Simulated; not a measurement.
# Li3VO4 (Pmn2_1): V_O (site 2), q = +1

One charge state (+1) of a vacancy in Li3VO4 (Pmn2_1), run in a cell of 64 host atoms with 1 O taken out.

Program: an electronic-structure code. Level of theory: plane-wave PAW DFT, LDA; relaxation and single points of a defect supercell at fixed charge in a uniform background. Results are calculated unless marked as measured.

**1. Starting point**

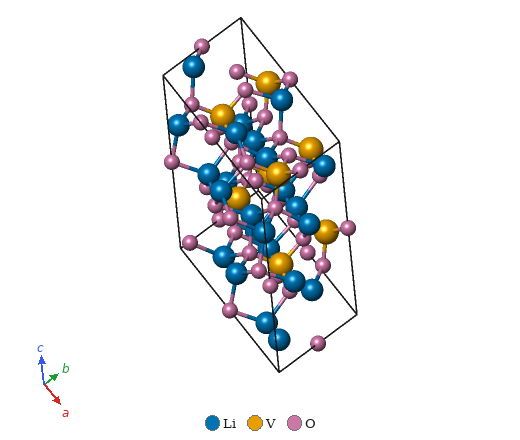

The starting structure, seen slightly off an axis (lithium blue, vanadium orange, oxygen pink). Bonds to atoms that aren't drawn are left out. Some periodic images of atoms are drawn too.

The cell holds 63 atoms: 24 Li, 8 V and 31 O. Its edges and angles: a = 9.480 Å, b = 9.480 Å, c = 9.480 Å, α = 98.5°, β = 111.6°, γ = 119.0°. It derives from Li3VO4 (space group Pmn2_1). Nearest the centre at fractional (0.373, 0.555, 0.318): V30 at 1.70 Å, Li5 at 1.92 Å, Li10 at 1.92 Å, Li20 at 1.94 Å, O62 at 2.76 Å, O45 at 2.81 Å, O50 at 2.81 Å, Li17 at 2.89 Å. The cell carries charge +1.

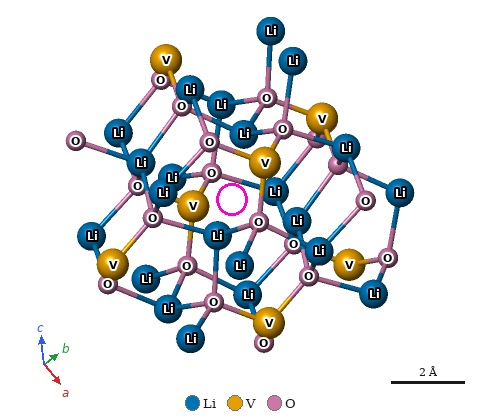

The atoms within 5 Å of the centre. A ring marks the centre wherever it is empty.

Known beforehand: the electronic dielectric constant, (3.25, 3.13, 3.33), and the static one, (6.65, 6.29, 7.70), from a response run on this crystal (DFPT, PBEsol) at that run's own cell.

The cell's shortest repeat is 9.5 Å.

The total moment is held at 1 μB.

**2. Geometry, LDA**

Each atom starts 0.08 Å or so off its site in a random direction: a symmetric start keeps its symmetry, and would miss off-centre moves and Jahn–Teller distortions. Forces are taken at the zone centre alone. The cell holds 1 electron fewer than the neutral one, with a uniform background that keeps it neutral on the whole. The electron count is odd, so at least one spin is unpaired; this run locks the moment at 1 μB.

Contents of qp1_M1.relax_smeared/input.yaml:

```yaml
crystal:
  lattice:
    - [-6.18849639, 5.3281041, 4.81457782]
    - [6.18849639, -5.3281041, 4.81457782]
    - [6.18849639, 5.3281041, -4.81457782]
  atoms:
    - { symbol: Li, position: [0.33902081, 0.12914488, 0.45730093] }
    - { symbol: Li, position: [0.33902081, 0.62914488, 0.95730093] }
    - { symbol: Li, position: [0.83902081, 0.12914488, 0.95730093] }
    - { symbol: Li, position: [0.83902081, 0.62914488, 0.45730093] }
    - { symbol: Li, position: [0.42184395, 0.38171988, 0.29269907] }
    - { symbol: Li, position: [0.42184395, 0.88171988, 0.79269907] }
    - { symbol: Li, position: [0.92184395, 0.38171988, 0.79269907] }
    - { symbol: Li, position: [0.92184395, 0.88171988, 0.29269907] }
    - { symbol: Li, position: [0.42184395, 0.12914488, 0.04012407] }
    - { symbol: Li, position: [0.42184395, 0.62914488, 0.54012407] }
    - { symbol: Li, position: [0.92184395, 0.12914488, 0.54012407] }
    - { symbol: Li, position: [0.92184395, 0.62914488, 0.04012407] }
    - { symbol: Li, position: [0.33902081, 0.38171988, 0.70987593] }
    - { symbol: Li, position: [0.33902081, 0.88171988, 0.20987593] }
    - { symbol: Li, position: [0.83902081, 0.38171988, 0.20987593] }
    - { symbol: Li, position: [0.83902081, 0.88171988, 0.70987593] }
    - { symbol: Li, position: [0.09032445, 0.25564519, 0.33467926] }
    - { symbol: Li, position: [0.09032445, 0.75564519, 0.83467926] }
    - { symbol: Li, position: [0.59032445, 0.25564519, 0.83467926] }
    - { symbol: Li, position: [0.59032445, 0.75564519, 0.33467926] }
    - { symbol: Li, position: [0.17096593, 0.25564519, 0.91532074] }
    - { symbol: Li, position: [0.17096593, 0.75564519, 0.41532074] }
    - { symbol: Li, position: [0.67096593, 0.25564519, 0.41532074] }
    - { symbol: Li, position: [0.67096593, 0.75564519, 0.91532074] }
    - { symbol: V, position: [0.08521513, 0.00074878, 0.08446634] }
    - { symbol: V, position: [0.08521513, 0.50074878, 0.58446634] }
    - { symbol: V, position: [0.58521513, 0.00074878, 0.58446634] }
    - { symbol: V, position: [0.58521513, 0.50074878, 0.08446634] }
    - { symbol: V, position: [0.16628244, 0.00074878, 0.66553366] }
    - { symbol: V, position: [0.16628244, 0.50074878, 0.16553366] }
    - { symbol: V, position: [0.66628244, 0.00074878, 0.16553366] }
    - { symbol: V, position: [0.66628244, 0.50074878, 0.66553366] }
    - { symbol: O, position: [0.21600808, 0.16916639, 0.27390819] }
    - { symbol: O, position: [0.21600808, 0.66916639, 0.77390819] }
    - { symbol: O, position: [0.71600808, 0.16916639, 0.77390819] }
    - { symbol: O, position: [0.71600808, 0.66916639, 0.27390819] }
    - { symbol: O, position: [0.40996994, 0.32435988, 0.08561006] }
    - { symbol: O, position: [0.40996994, 0.82435988, 0.58561006] }
    - { symbol: O, position: [0.90996994, 0.32435988, 0.58561006] }
    - { symbol: O, position: [0.90996994, 0.82435988, 0.08561006] }
    - { symbol: O, position: [0.21600808, 0.44209989, 0.54684169] }
    - { symbol: O, position: [0.21600808, 0.94209989, 0.04684169] }
    - { symbol: O, position: [0.71600808, 0.44209989, 0.04684169] }
    - { symbol: O, position: [0.71600808, 0.94209989, 0.54684169] }
    - { symbol: O, position: [0.1452582, 0.44209989, 0.97609181] }
    - { symbol: O, position: [0.1452582, 0.94209989, 0.47609181] }
    - { symbol: O, position: [0.6452582, 0.44209989, 0.47609181] }
    - { symbol: O, position: [0.6452582, 0.94209989, 0.97609181] }
    - { symbol: O, position: [0.1452582, 0.16916639, 0.70315831] }
    - { symbol: O, position: [0.1452582, 0.66916639, 0.20315831] }
    - { symbol: O, position: [0.6452582, 0.16916639, 0.20315831] }
    - { symbol: O, position: [0.6452582, 0.66916639, 0.70315831] }
    - { symbol: O, position: [0.37265741, 0.05501311, 0.81764429] }
    - { symbol: O, position: [0.37265741, 0.55501311, 0.31764429] }
    - { symbol: O, position: [0.87265741, 0.05501311, 0.31764429] }
    - { symbol: O, position: [0.87265741, 0.55501311, 0.81764429] }
    - { symbol: O, position: [0.48736882, 0.05501311, 0.43235571] }
    - { symbol: O, position: [0.48736882, 0.55501311, 0.93235571] }
    - { symbol: O, position: [0.98736882, 0.05501311, 0.93235571] }
    - { symbol: O, position: [0.98736882, 0.55501311, 0.43235571] }
    - { symbol: O, position: [0.48874982, 0.32435988, 0.66438994] }
    - { symbol: O, position: [0.48874982, 0.82435988, 0.16438994] }
    - { symbol: O, position: [0.98874982, 0.32435988, 0.16438994] }
    - { symbol: O, position: [0.98874982, 0.82435988, 0.66438994] }
  supercell: [1, 1, 1]
  defects: [{ vacancy: 53 }]
total_charge: 1
basis:
  ecutwfc: 420
  xc_grid: 2
hamiltonian:
  xc: lda
kpoints:
  mp_grid: { grid: [1, 1, 1] }
magnetization:
  spin_polarized: true
  initial_magnetization: 1
  spin_locking: { lock_magnetization: hard }
scf:
  occupations: { method: fermi_dirac, width: 0.01 }
  max_iter: 80
output:
  forces: true
  charged_corrections: { epsilon: [3.25, 3.13, 3.33], static_epsilon: [6.65, 6.29, 7.7] }
relax:
  f_tol: 0.01
  max_steps: 80
  random_displacement: { amplitude: 0.08, seed: 7 }
checkpoint:
  write: "../qp1_M1.relax_smeared.run"
  compress: false
  write_wavefunctions: true
  write_every: 100000
```

Command:

```
dft run input.yaml --threads 4 --pin off --max-ram 7536MiB --backend cpu --events-out ev --progress --plain --runs-dir out
```

Numbers of over 12 decimals in the logs are rounded to 6 here.

The program printed:

```text
[... repeated set-up lines and file paths are left out, and long positions are rounded to six places ...]
Engine: dft, x86_64-unknown-linux-gnu
Pseudopotentials: kind: paw
Pseudopotential: Li, paw, valence charge 3, recommended cutoff 420 eV (normal), Li.paw
Pseudopotential: V, paw, valence charge 13, recommended cutoff 420 eV (normal), V.paw
Pseudopotential: O, paw, valence charge 6, recommended cutoff 420 eV (normal), O.paw
Functional definition: SPW92
  exchange = slater_x
  correlation = pw_c
Crystal: 63 atoms, lattice volume = 635.003 Å³
Basis set: ecut = 420 eV, 12421 PW (Γ), exchange–correlation on 128×128×128 points (8 copies of the dense FFT grid, shifted against one another)
Bands: 244, of which v1, the nominal top of the filled ones, is band 181 counted from 1 (180 counted from 0)
Symmetry: 1 space group operations
k-points: 1
Non-local potential: Li, projectors of the file, l = 0: 3, l = 1: 2, l = 2: 1
Non-local potential: V, projectors of the file, l = 0: 3, l = 1: 2, l = 2: 3, l = 3: 1
Non-local potential: O, projectors of the file, l = 0: 2, l = 1: 2, l = 2: 1
PAW form: soft (Blöchl's): semilocal exchange-correlation on the pseudo side does not see the compensation charge
PAW frozen core: V, regenerated for the run's functional, and the local potential with it (the file was generated under x = pbe(κ = 0.804, μ = 0.219515), c = pbe(β = 0.066725))
PAW frozen core: O, regenerated for the run's functional, and the local potential with it (the file was generated under x = pbe(κ = 0.804, μ = 0.219515), c = pbe(β = 0.066725))
PAW one-centre angular grid: Li, 110 points (default); XC on 64 Gauss nodes
PAW one-centre angular grid: V, 590 points (default); XC on 64 Gauss nodes
PAW one-centre angular grid: O, 110 points (default); XC on 64 Gauss nodes
Initial density: superposition of atomic densities (chi_scale 0.1, normalization cell, long waves kept (reshape's long-wave potential 0.27 eV rms))
Starting moments: Σ|m| = 1 μB on 63 of 63 sites
Initial wavefunctions: pseudopotential atomic-orbital guess
Functional: x = slater, c = lda
SCF iter   1: F=—  HF=-44925.186822 eV  |F-HF|=—  |Δ(HF+E_count)|=         —  Δρ=3.58e-2 (↑3.58e-2 ↓3.47e-2)  dr2=3.42e1  dr2_m=1.08e-1  M=1.000 μB ∫|m|=1.027 μB  β_m=0.30  ethr=3.10e-3  ⟨swp⟩=5.0  Hψ=1584  notcnv=0  defer=36
preconditioner: auto → Resta (q_TF=auto, 2.483 Å⁻¹)  ε∞=5.1  [insulator: Δε(μ)=0.209 eV  Ē_g=11.528 eV  σ=0.010 eV  W_gap=1.00  n_scr=162 (ndim 8)  ℏωp=23.3 eV  f_vac=0.000  D(μ)=0.01/eV (n_scr^D=0)  ε∞_Penn≈5.1]
spin=Collinear: Resta preconditioning applied to the charge; magnetization (m = ρ↑ − ρ↓) channel mixes plain (no charge-response kernel on spin).
SCF iter   2: F=—  HF=-44963.409303 eV  |F-HF|=—  |Δ(HF+E_count)|=    3.82e1  Δρ=2.13e-2 (↑2.13e-2 ↓2.08e-2)  dr2=1.26e1  dr2_m=8.11e-2  M=1.000 μB ∫|m|=1.027 μB  β_m=0.49  ethr=3.10e-3  ⟨swp⟩=2.0  Hψ=870  notcnv=0  defer=116
SCF iter   3: F=—  HF=-45005.451491 eV  |F-HF|=—  |Δ(HF+E_count)|=    4.20e1  Δρ=9.02e-3 (↑9.02e-3 ↓9.00e-3)  dr2=2.27e0  dr2_m=2.76e-2  M=1.000 μB ∫|m|=1.029 μB  β_m=0.68  ethr=3.10e-3  ⟨swp⟩=2.5  Hψ=809  notcnv=0  defer=117
SCF iter   4: F=—  HF=-45009.622105 eV  |F-HF|=—  |Δ(HF+E_count)|=    4.17e0  Δρ=3.53e-3 (↑2.98e-3 ↓3.53e-3)  dr2=3.47e-1  dr2_m=2.91e-3  M=1.000 μB ∫|m|=1.070 μB  β_m=0.83  ethr=6.28e-4  ⟨swp⟩=2.0  Hψ=685  notcnv=0  defer=117
SCF iter   5: F=—  HF=-45009.676294 eV  |F-HF|=—  |Δ(HF+E_count)|=   5.42e-2  Δρ=1.57e-3 (↑1.57e-3 ↓9.53e-4)  dr2=3.69e-2  dr2_m=8.48e-4  M=1.000 μB ∫|m|=1.117 μB  β_m=0.76  ethr=9.61e-5  ⟨swp⟩=3.0  Hψ=946  notcnv=0  defer=114
SCF iter   6: F=—  HF=-45009.681527 eV  |F-HF|=—  |Δ(HF+E_count)|=         —  Δρ=7.31e-4 (↑7.31e-4 ↓6.60e-4)  dr2=1.28e-2  dr2_m=2.74e-4  M=1.000 μB ∫|m|=1.145 μB  β_m=0.76  ethr=1.02e-5  ⟨swp⟩=3.0  Hψ=867  notcnv=0  defer=114
Mixer restart at iter 6: flushing history
SCF iter   7: F=—  HF=-45009.686788 eV  |F-HF|=—  |Δ(HF+E_count)|=   5.26e-3  Δρ=2.90e-4 (↑2.90e-4 ↓2.87e-4)  dr2=1.29e-3  dr2_m=4.17e-5  M=1.000 μB ∫|m|=1.150 μB  β_m=0.74  ethr=3.55e-6  ⟨swp⟩=2.0  Hψ=793  notcnv=0  defer=114
SCF iter   8: F=—  HF=-45009.686431 eV  |F-HF|=—  |Δ(HF+E_count)|=   3.56e-4  Δρ=1.10e-4 (↑1.09e-4 ↓1.10e-4)  dr2=4.20e-4  dr2_m=8.35e-6  M=1.000 μB ∫|m|=1.151 μB  β_m=0.81  ethr=3.58e-7  ⟨swp⟩=2.0  Hψ=860  notcnv=0  defer=114
SCF iter   9: F=—  HF=-45009.686445 eV  |F-HF|=—  |Δ(HF+E_count)|=   1.34e-5  Δρ=4.07e-5 (↑3.72e-5 ↓4.07e-5)  dr2=5.57e-5  dr2_m=6.24e-7  M=1.000 μB ∫|m|=1.152 μB  β_m=0.90  ethr=1.16e-7  ⟨swp⟩=2.5  Hψ=736  notcnv=0  defer=114
SCF iter  10: F=—  HF=-45009.686445 eV  |F-HF|=—  |Δ(HF+E_count)|=   2.45e-7  Δρ=1.62e-5 (↑1.62e-5 ↓1.57e-5)  dr2=9.67e-6  dr2_m=5.64e-8  M=1.000 μB ∫|m|=1.152 μB  β_m=0.90  ethr=1.54e-8  ⟨swp⟩=2.0  Hψ=621  notcnv=0  defer=114
SCF iter  11: F=—  HF=-45009.686444 eV  |F-HF|=—  |Δ(HF+E_count)|=   7.88e-7  Δρ=1.43e-5 (↑1.43e-5 ↓1.40e-5)  dr2=6.30e-6  dr2_m=3.94e-9  M=1.000 μB ∫|m|=1.152 μB  β_m=0.82  ethr=2.68e-9  ⟨swp⟩=2.0  Hψ=847  notcnv=0  defer=114
SCF iter  12: F=—  HF=-45009.686444 eV  |F-HF|=—  |Δ(HF+E_count)|=   8.85e-8  Δρ=2.02e-6 (↑2.02e-6 ↓1.81e-6)  dr2=1.10e-7  dr2_m=5.29e-9  M=1.000 μB ∫|m|=1.152 μB  β_m=0.91  ethr=1.74e-9  ⟨swp⟩=2.0  Hψ=731  notcnv=0  defer=114
SCF iter  13: F=-45009.686444 eV  HF=-45009.686444 eV  |F-HF|=1.28e-7  |Δ(HF+E_count)|=   1.33e-8  Δρ=2.28e-6 (↑2.28e-6 ↓2.26e-6)  dr2=1.36e-7  dr2_m=1.44e-10  M=1.000 μB ∫|m|=1.152 μB  ethr=3.04e-11  ⟨swp⟩=1.0  Hψ=1339  notcnv=0
SCF 1 converged in 13 iterations: F = -45009.686444 eV  dr2 = 1.36e-7
  greatest PAW one-centre occupation: 1.000 electrons in one spin orbital (limit 2), on the Li atom at site 12 (counted from 0), in its partial waves of l = 0
relax step   1: F+E_penalty+E_count = -45009.68644414 eV  Δ(F+E_penalty+E_count) = +0.000e0 eV  max|allowed force component| = 6.507e0 eV/Å  Δτ_max = 0.0000 Å  (13 SCF iters, dr2 threshold 2.50e-6 eV, accepted)
[... the SCF cycles and remarks between the steps are left out from here to the last step ...]
relax step   2: F+E_penalty+E_count = -45012.49620288 eV  Δ(F+E_penalty+E_count) = -2.810e0 eV  max|allowed force component| = 2.829e0 eV/Å  Δτ_max = 0.1931 Å  (7 SCF iters, dr2 threshold 1.00e-4 eV, accepted)
relax step   3: F+E_penalty+E_count = -45013.51973612 eV  Δ(F+E_penalty+E_count) = -1.024e0 eV  max|allowed force component| = 8.001e-1 eV/Å  Δτ_max = 0.2000 Å  (7 SCF iters, dr2 threshold 1.00e-4 eV, accepted)
relax step   4: F+E_penalty+E_count = -45013.64119956 eV  Δ(F+E_penalty+E_count) = -1.215e-1 eV  max|allowed force component| = 1.238e-1 eV/Å  Δτ_max = 0.0827 Å  (7 SCF iters, dr2 threshold 5.12e-5 eV, accepted)
relax step   5: F+E_penalty+E_count = -45013.65366068 eV  Δ(F+E_penalty+E_count) = -1.246e-2 eV  max|allowed force component| = 7.601e-2 eV/Å  Δτ_max = 0.0493 Å  (7 SCF iters, dr2 threshold 9.58e-7 eV, accepted)
relax step   6: F+E_penalty+E_count = -45013.66218445 eV  Δ(F+E_penalty+E_count) = -8.524e-3 eV  max|allowed force component| = 2.587e-2 eV/Å  Δτ_max = 0.1142 Å  (8 SCF iters, dr2 threshold 3.61e-7 eV, accepted)
SCF iter   1: F=—  HF=-45013.661692 eV  |F-HF|=—  |Δ(HF+E_count)|=         —  Δρ=2.74e-4 (↑2.74e-4 ↓1.91e-4)  dr2=6.65e-4  dr2_m=7.43e-5  M=1.000 μB ∫|m|=1.177 μB  β_m=0.65  ethr=1.39e-6  ⟨swp⟩=4.0  Hψ=1147  notcnv=0  defer=118
SCF iter   2: F=—  HF=-45013.662645 eV  |F-HF|=—  |Δ(HF+E_count)|=   9.52e-4  Δρ=9.46e-5 (↑9.46e-5 ↓7.75e-5)  dr2=9.33e-5  dr2_m=1.03e-5  M=1.000 μB ∫|m|=1.177 μB  β_m=0.58  ethr=1.84e-7  ⟨swp⟩=2.0  Hψ=841  notcnv=0  defer=118
SCF iter   3: F=—  HF=-45013.662644 eV  |F-HF|=—  |Δ(HF+E_count)|=   5.46e-7  Δρ=2.70e-5 (↑2.70e-5 ↓2.53e-5)  dr2=1.42e-5  dr2_m=7.13e-7  M=1.000 μB ∫|m|=1.177 μB  β_m=0.68  ethr=2.58e-8  ⟨swp⟩=2.0  Hψ=773  notcnv=0  defer=118
SCF iter   4: F=—  HF=-45013.662645 eV  |F-HF|=—  |Δ(HF+E_count)|=   5.94e-7  Δρ=6.94e-6 (↑6.94e-6 ↓6.53e-6)  dr2=1.77e-6  dr2_m=1.21e-8  M=1.000 μB ∫|m|=1.177 μB  β_m=0.84  ethr=3.93e-9  ⟨swp⟩=2.0  Hψ=804  notcnv=0  defer=118
SCF iter   5: F=—  HF=-45013.662645 eV  |F-HF|=—  |Δ(HF+E_count)|=   3.86e-7  Δρ=2.47e-6 (↑2.47e-6 ↓2.34e-6)  dr2=1.90e-7  dr2_m=5.84e-10  M=1.000 μB ∫|m|=1.177 μB  β_m=0.90  ethr=4.91e-10  ⟨swp⟩=2.0  Hψ=829  notcnv=0  defer=118
SCF iter   6: F=—  HF=-45013.662645 eV  |F-HF|=—  |Δ(HF+E_count)|=   7.65e-9  Δρ=8.92e-7 (↑8.92e-7 ↓8.35e-7)  dr2=2.19e-8  dr2_m=5.24e-11  M=1.000 μB ∫|m|=1.177 μB  β_m=0.95  ethr=5.27e-11  ⟨swp⟩=2.0  Hψ=848  notcnv=0  defer=118
SCF iter   7: F=-45013.662645 eV  HF=-45013.662645 eV  |F-HF|=2.58e-8  |Δ(HF+E_count)|=   1.68e-8  Δρ=8.78e-7 (↑8.78e-7 ↓8.70e-7)  dr2=2.96e-8  dr2_m=4.49e-12  M=1.000 μB ∫|m|=1.177 μB  ethr=6.05e-12  ⟨swp⟩=1.0  Hψ=1344  notcnv=0
SCF 7 converged in 7 iterations: F = -45013.662645 eV  dr2 = 2.96e-8
relax step   7: F+E_penalty+E_count = -45013.66264500 eV  Δ(F+E_penalty+E_count) = -4.606e-4 eV  max|allowed force component| = 5.218e-3 eV/Å  Δτ_max = 0.0073 Å  (7 SCF iters, accepted)
NSCF: frozen V_eff on 1 k-points
the band table was solved once a step of the walk had ended and its energy, with any forces and stress, was formed, with the checks that follow a solve (1911 applications of the Hamiltonian). They found nothing against the state; [...]
SCF converged after 7 iterations
Stability checked in part: among states of this total moment the steps that led to this state did not find it unstable. No probe was made; neither looks for a lower state of another moment (fixed_total_moment; see scf.lower_state_search)
Magnetization: 1.0000 μB (181.0000 up, 180.0000 down)
Absolute magnetization: 1.1777 μB (∫|ρ↑−ρ↓|, with the PAW one-centre terms)
Spin contamination: 0.0051 ħ² per cell (⟨S²⟩ above its minimum at these occupations)
Per-site moments (μB) at R_I (Å): [(5.030696956821386e-5, 0.785067), (-7.937221678431866e-5, 0.784274), (-9.405524831137846e-5, 0.784700), [... 60 left out ...]
Free energy (F): -45013.662645 eV
Harris-Foulkes:  -45013.662645 eV  (|F-HF|=2.58e-8)
Internal energy: -45013.662645 eV  (E = F + TS)
E sigma→0 (E₀):  -45013.662645 eV
Fermi energy:    5.635283 (↑ 5.881036, ↓ 4.650378) eV
--- Per-component energies (eV) ---
  E_band       = -4821.850815
  E_kinetic    = 8654.202822
  E_local      = -28529.374721  (includes V_loc(G=0)·N_el)
  E_nonlocal   = 395.345595
  E_hartree    = 11092.057247
  E_xc         = -3543.592795
  E_vxc        = -4550.305558  (∫ρ·V_xc dr)
  E_paw        = -13481.651139  (= ΣΔE_a)
  E_vpaw       = -2975.908603  (= ΣTr[D̂ρ^β])
  E_aug_tail   = 0.079217  (compensation charges beyond the density's cutoff)
  E_ewald      = -19606.502636
  E_core_change = 5.773764  (= ΣΔE_core)
  E_smearing   = -0.000000  (= −TS)
  E_closure    = 0.000000  (closes the sum)
  E_deformation_potential = 15.701726  (in the stress; not in F)
  Σ components = -45013.662645   (vs F -45013.662645, Δ=0.00e0)
--- Forces (eV/Å), atoms counted from 1 ---
  atom   1  Li     0.00039571    -0.00035481     0.00046019
  atom   2  Li    -0.00001990     0.00101570     0.00077613
  [... 2 atoms left out ...]
  atom   5  Li     0.00043233    -0.00086997    -0.00019755
  [... 4 atoms left out ...]
  atom  10  Li    -0.00017003    -0.00054722    -0.00062919
  [... 6 atoms left out ...]
  atom  17  Li    -0.00007321    -0.00019126     0.00521828
  [... 2 atoms left out ...]
  atom  20  Li     0.00003423     0.00292960     0.00138208
  [... 9 atoms left out ...]
  atom  30  V     -0.00060124     0.00182755    -0.00364308
  [... 2 atoms left out ...]
  atom  33  O     -0.00013478    -0.00059992    -0.00199003
  [... 11 atoms left out ...]
  atom  45  O     -0.00028084    -0.00179188     0.00134675
  [... 4 atoms left out ...]
  atom  50  O      0.00054464    -0.00197131     0.00152227
  [... 10 atoms left out ...]
  atom  61  O      0.00006781    -0.00114825    -0.00275506
  atom  62  O      0.00001143     0.00173363     0.00496168
  [... 1 atom left out ...]
  max |Σ_I F_I| component: 1.02e-5 eV/Å
--- Charged-cell corrections in eV (Makov–Payne, q = +1.000 e, ε = [6.650, 6.290, 7.700]) ---
  F (periodic)     = -45013.662645  (uncorrected; the corrections below are reported, never added to it)
  E_corr1          = +0.351891  (monopole, q²α_M/2ε̄L, of the cell on which ε is isotropic)
  F Makov-Payne    = -45013.310754  (F + E_corr1; no measured alignment; for a localised charge, not one spread in a band: unchecked)
  no potential alignment in this run, which stands beside a crystal: run the host's input off dft write-host-input, and read the two finished runs by dft place-levels (neither reads a slab, a wire or a sheet, whose cell leaves a vacuum)
--- Band table (eV) ---
  k-point 0 ↑: bands = ["-59.4754", "-59.2903", "-59.2193", "-59.2191", [... 236 left out ...] "13.6532", "13.9146", "14.0581", "14.1493"]
  k-point 0 ↓: bands = ["-59.2866", "-59.2179", "-59.2176", "-59.1942", [... 236 left out ...] "13.6992", "13.9382", "14.1547", "14.1619"]
--- Relaxed structure (7 steps of the walk, 7 accepted, 0 SCFs on fresh bases) ---
  F+E_penalty+E_count = -45013.66264500 eV   max|allowed force component| = 5.218e-3 eV/Å
  atoms:
    - { symbol: Li, position: [0.337285, 0.128651, 0.458510] }
    - { symbol: Li, position: [0.337690, 0.629666, 0.952499] }
    [... 2 atoms left out ...]
    - { symbol: Li, position: [0.426520, 0.352796, 0.288557] }
    [... 4 atoms left out ...]
    - { symbol: Li, position: [0.426535, 0.639078, 0.574773] }
    [... 6 atoms left out ...]
    - { symbol: Li, position: [0.081448, 0.245268, 0.337284] }
    [... 2 atoms left out ...]
    - { symbol: Li, position: [0.650566, 0.812733, 0.338923] }
    [... 9 atoms left out ...]
    - { symbol: V, position: [0.144927, 0.497059, 0.148979] }
    [... 2 atoms left out ...]
    - { symbol: O, position: [0.212913, 0.170362, 0.274374] }
    [... 11 atoms left out ...]
    - { symbol: O, position: [0.144203, 0.441899, 0.971814] }
    [... 4 atoms left out ...]
    - { symbol: O, position: [0.144208, 0.673502, 0.203414] }
    [... 10 atoms left out ...]
    - { symbol: O, position: [0.480763, 0.821487, 0.160370] }
    - { symbol: O, position: [0.990194, 0.324139, 0.167164] }
    [... 1 atom left out ...]
```

Run time: 53 s. Hardware: 4 threads of Intel Xeon Platinum 8259CL at 2.50GHz (Skylake/Cascade Lake), shared host; peak memory 1.4 GiB; 3.2 min of CPU time.

(Part 1 of 2 ends here.)

[Logs are printed without paths, hosts, clocks, repeated set-up lines and the standing remarks that a program may print on its own settings, such as how far it seeks lower states.]

[Hosts, paths, dates, database ids (printed as entryN), source tags and the programs' standing remarks are cut or masked in the printed files.]

[A defect's name tells the site on which it was built; relaxed atoms can leave that site.]

[For some hosts the program warned that the k-mesh of the response run may be too coarse for force constants and the static dielectric constant; such warnings are not shown here.]
